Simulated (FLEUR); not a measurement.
## A series of single points on C

System: C (4 atoms in the cell).
Method: Kohn-Sham DFT of a periodic cell, MJW, all-electron, no spin polarisation (FLEUR MaX-R8.1 (patched build s14)).

The 5 runs differ only in the geometry, by an even scaling of the cell at fixed fractional positions. The structure derives from an entry of the Crystallography Open Database.

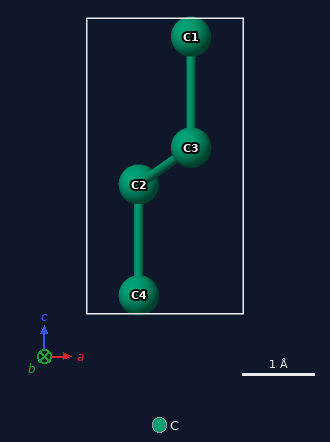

Figure 1. The structure of run 3 (ball-and-stick view of the cell of the calculation, along the b axis; atoms are numbered from 1 in the order of the input).

**Input of run 3**
```
<?xml version="1.0" encoding="UTF-8" standalone="no"?>
<fleurInput fleurInputVersion="0.39">
   <comment>
      C                                                                                                   
   </comment>
   <calculationSetup>
      <cutoffs Kmax="5.34" Gmax="16.6" GmaxXC="16.6" numbands="0"/>
      <scfLoop itmax="60" minDistance="0.00001" maxIterBroyd="15" imix="Anderson" alpha="0.05" precondParam="0.0" spinf="2.0"/>
      <coreElectrons ctail="T" frcor="F" kcrel="0" coretail_lmax="0"/>
      <xcFunctional name="mjw" relativisticCorrections="F"/>
      <magnetism jspins="1"/>
      <soc l_soc="F" theta="0.0" phi="0.0" spav="F"/>
      <expertModes spex="0" secvar="F"/>
      <geometryOptimization l_f="F" forcealpha="1.0" forcemix="BFGS" epsdisp="0.00001" epsforce="0.00001"/>
      <ldaU l_linMix="F" mixParam="0.05" spinf="1.0"/>
   </calculationSetup>
   <cell>
      <bzIntegration valenceElectrons="16.0" mode="hist" fermiSmearingEnergy="0.00183747">
         <kPointListSelection listName="default-1"/>
         <!-- k-points included here -->
         <xi:include xmlns:xi="http://www.w3.org/2001/XInclude" href="kpts.xml"> </xi:include>
      </bzIntegration>
      <!-- symmetry operations included here -->
      <xi:include xmlns:xi="http://www.w3.org/2001/XInclude" href="sym.xml"> </xi:include>
      <bulkLattice scale="1.0000000000">
         <bravaisMatrix>
            <row-1>    4.7660782588536597     0.0000000000000000     0.0000000000000000</row-1>
            <row-2>   -2.3830391294268298     4.1275448486208255     0.0000000000000000</row-2>
            <row-3>    0.0000000000000000     0.0000000000000000     7.7830260167775593</row-3>
         </bravaisMatrix>
      </bulkLattice>
   </cell>
   <atomSpecies>
      <species name="Carbon (C)" element="C" atomicNumber="6">
         <mtSphere radius="1.31" gridPoints="447" logIncrement="0.023"/>
         <atomicCutoffs lmax="8" lnonsphr="6"/>
         <electronConfig flipSpins="F">
            <coreConfig>(1s1/2)</coreConfig>
            <valenceConfig>(2s1/2) (2p1/2) (2p3/2)</valenceConfig>
            <stateOccupation state="(2p1/2)" spinUp="0.333333" spinDown="0.333333"/>
            <stateOccupation state="(2p3/2)" spinUp="0.666667" spinDown="0.666667"/>
         </electronConfig>
         <energyParameters s="2" p="2" d="3" f="4"/>
         <lo type="SCLO" l="0" n="2" eDeriv="2"/>
         <lo type="SCLO" l="1" n="2" eDeriv="2"/>
         <lo type="SCLO" l="2" n="3" eDeriv="2"/>
      </species>
   </atomSpecies>
   <atomGroups>
      <atomGroup species="Carbon (C)">
         <relPos label="                   1">-1.000/3.000 1.000/3.000 -1.000/16.000</relPos>
         <relPos label="                   2">1.000/3.000 -1.000/3.000 7.000/16.000</relPos>
         <relPos label="                   3">-1.000/3.000 1.000/3.000 -7.000/16.000</relPos>
         <relPos label="                   4">1.000/3.000 -1.000/3.000 1.000/16.000</relPos>
         <force calculate="T" relaxXYZ="TTT"/>
      </atomGroup>
   </atomGroups>
   <output dos="F" band="F" slice="F">
      <checks vchk="F" cdinf="F"/>
      <bandDOS minEnergy="-.5*Htr" maxEnergy="0.5*Htr" sigma="0.015" storeEVData="T"/>
      <vacuumDOS vacdos="F" integ="F" star="F" nstars="0" locx1="0.0" locy1="0.0" locx2="0.0" locy2="0.0" nstm="0" tworkf="0.0"/>
      <unfoldingBand unfoldBand="F" supercellX="1" supercellY="1" supercellZ="1"/>
      <plotting iplot="0" polar="F">
         <plot TwoD="T" vec1="  1.0  0.0  0.0" vec2="  0.0  1.0  0.0" vec3="  0.0  0.0  1.0" zero="  0.0  0.0  0.0" file="plot"/>
      </plotting>
      <chargeDensitySlicing numkpt="0" minEigenval="0.0" maxEigenval="0.0" nnne="0" pallst="F"/>
      <specialOutput eonly="F"/>
      <magneticCircularDichroism mcd="F" energyLo="-10.0" energyUp="0.0"/>
   </output>
  <!-- We include the file relax.xml here to enable relaxations (see documentation) -->
  <xi:include xmlns:xi="http://www.w3.org/2001/XInclude" href="relax.xml"> <xi:fallback/> </xi:include>
</fleurInput>
```

Command:
```bash
inpgen -f crystal.txt -profile fastHighL; fleur
```

Run 2 has the same physical settings and fractional positions; its lattice vectors (Å) are:
```
   2.488013    0.000000    0.000000
  -1.244007    2.154683    0.000000
   0.000000    0.000000    4.062936
```

**Results, with one run withheld**

| run | volume per atom (Å³) | free energy per atom, from the lowest run given (meV) | gap on the mesh (eV) |
| --- | --- | --- | --- |
| 1 | 5.332 | 8.64 | 2.96 |
| 2 | 5.445 | ? | ? |
| 3 | 5.672 | 0.00 | 3.16 |
| 4 | 5.899 | 25.72 | 3.28 |
| 5 | 6.012 | 46.31 | 3.33 |

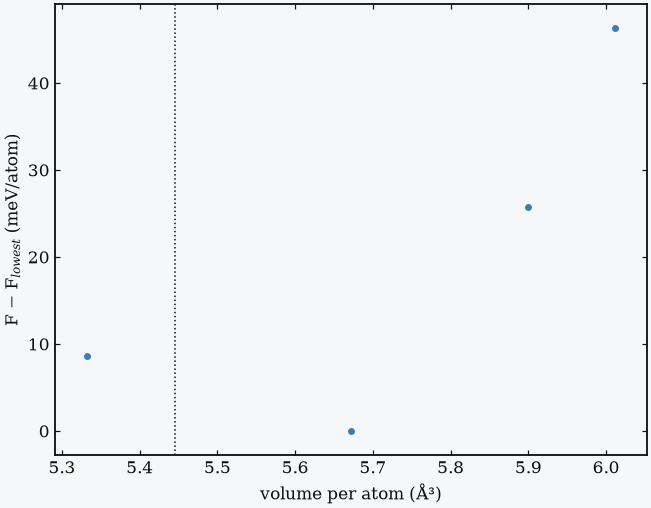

Figure 2. Free energy per atom of the runs given; the dotted line marks run 2.

Fit the runs given and predict run 2.

A quadratic polynomial in V^(−2/3) (the Birch–Murnaghan form), fitted to the 4 runs given, misses them by at most 0.05 meV per atom. With x = V^(−2/3) − 0.31270 Å⁻², it reads F = 3.4609 − 2337.2 x + 1.7956e+05 x² (meV per atom). At run 2 it gives −1.43 meV per atom, and the run itself gives −1.34. The fit has its minimum at 5.545 Å³ per atom, where V d²F/dV² gives 470 GPa. Cell shape and fractional positions are held, so this is the stiffness under even scaling; the relaxed bulk modulus wasn't computed. The gap on the mesh goes, without turning, from 2.96 eV in run 1 to 3.33 eV in run 5; run 2 has 3.03 eV. These are gaps of this functional on this mesh, which can miss the band edges; they aren't the measured gap.

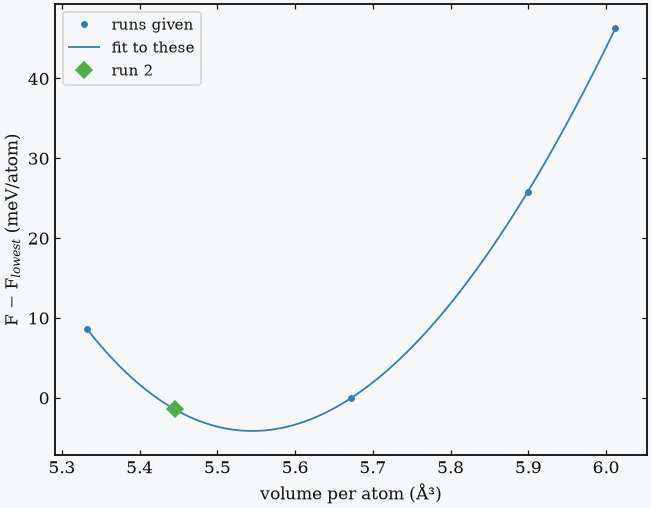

Figure 3. The fit and the withheld run.

**Output (run 2)**
```
Welcome to FLEUR        (www.flapw.de)
      MaX-Release 8.1          (www.max-centre.eu)

 ========== k-point set info ==========
 Selected k-point list: default-1
 k-point list type: mesh
 12 x 12 x 7
 Number of k points: 76

 ------------Calculation Setup---------------------------
 Number of OMP-threads    :            1
 Number of basis functions:          448
 Approximate size of matrices (H+S) per k-point:         0.003 GB
 --------------------------------------------------------

 Iteration:     1   Distance:      27.65197206 me/bohr^3

 Iteration:     2   Distance:      26.02251279 me/bohr^3

 Iteration:     3   Distance:       4.25427711 me/bohr^3

 Iteration:     4   Distance:       1.94312235 me/bohr^3

 Iteration:     5   Distance:       0.28012610 me/bohr^3

 Iteration:     6   Distance:       0.05677158 me/bohr^3

 Iteration:     7   Distance:       0.00897128 me/bohr^3

 Iteration:     8   Distance:       0.00081555 me/bohr^3

 Iteration:     9   Distance:       0.00030036 me/bohr^3

 Iteration:    10   Distance:       0.00002928 me/bohr^3

 Iteration:    11   Distance:       0.00001499 me/bohr^3

 Iteration:    12   Distance:       0.00000097 me/bohr^3

 ********************************************************************
 Run finished successfully
 Stop message:
   all done
 ********************************************************************
```

Run times: 5 timed runs behind this (MJW equation of state; inputs of 4 atoms) took 28 to 31 s of wall time each (median 30 s), on one thread of AMD EPYC 7B13 (Zen 3). The hosts were shared, so the times are rough.
